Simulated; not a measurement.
# Atoms in BaBiO₃

BaBiO₃ in the tetragonal space group I4/mcm, a = 6.105 Å and c = 8.765 Å. Cell and atoms were relaxed with PBEsol.

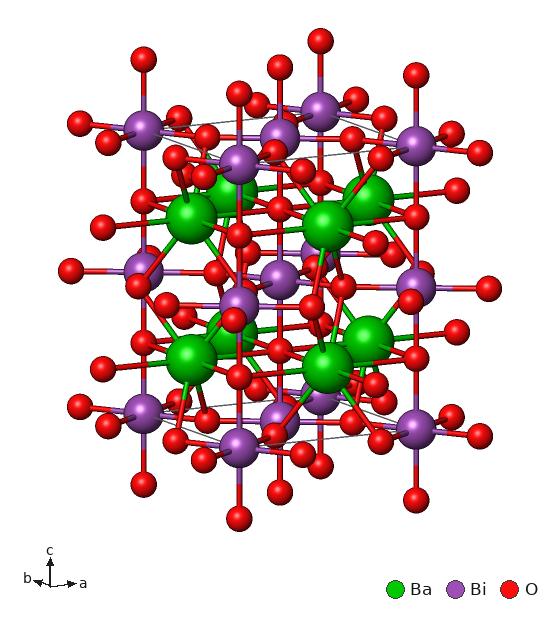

Atoms beyond the cell are drawn where they complete the neighbours of those inside.

**How many O atoms surround each Ba, and how far away?** Eight O, four at 2.76 Å and four at 3.05 Å.

**By how many O atoms is Bi surrounded, and in which shape?** Six O, at the corners of an octahedron, 2.19–2.21 Å away.

The structure is taken as given: this run doesn't tell whether it is the form that the compound takes at room conditions.

Run time: 19 s on 4 threads of Arm Neoverse V2, shared host (cell relaxation, PBEsol, BaBiO3, 10 atoms, k-mesh 8×8×8, cutoff 420 eV).
